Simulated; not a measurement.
# Reflectivity of In

In in the tetragonal space group I4/mmm, with a = 3.251 Å and c = 4.947 Å. The program computed the response with PBE and spin–orbit coupling, for independent particles, on a mesh of 16 × 16 × 16 k-points. The carriers enter as a Drude term with a damping of 0.10 eV, which is set by hand. The field points along the optic axis.

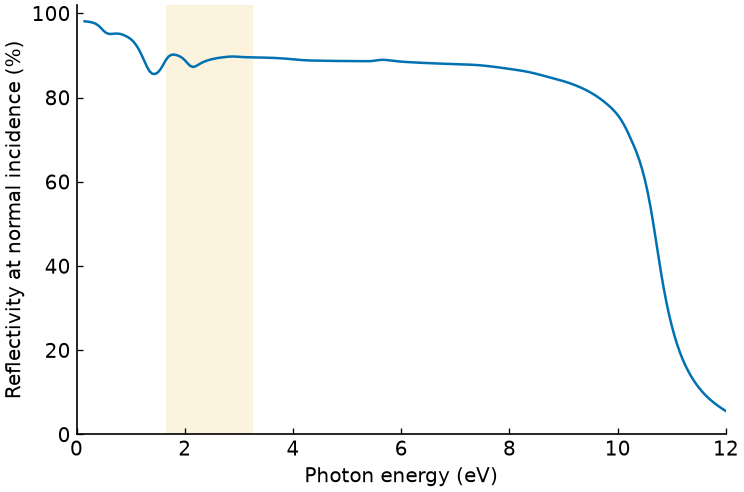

At 0.5 eV the metal reflects 96 % of the light. Within the visible range (shaded) the value runs between 87 and 90 %. Reflectivity falls under one half at 10.7 eV. The carriers alone would have a plasma energy of 10.4 eV; transitions between bands shape the curve as well.

Local fields are left out.

The run (SCF and optical response, PBE, spin-orbit, In, 1 atom, k-mesh 13×13×13, cutoff 420 eV, dense mesh 16×16×16) took 3.8 min on 4 threads of Arm Neoverse V1, shared host.
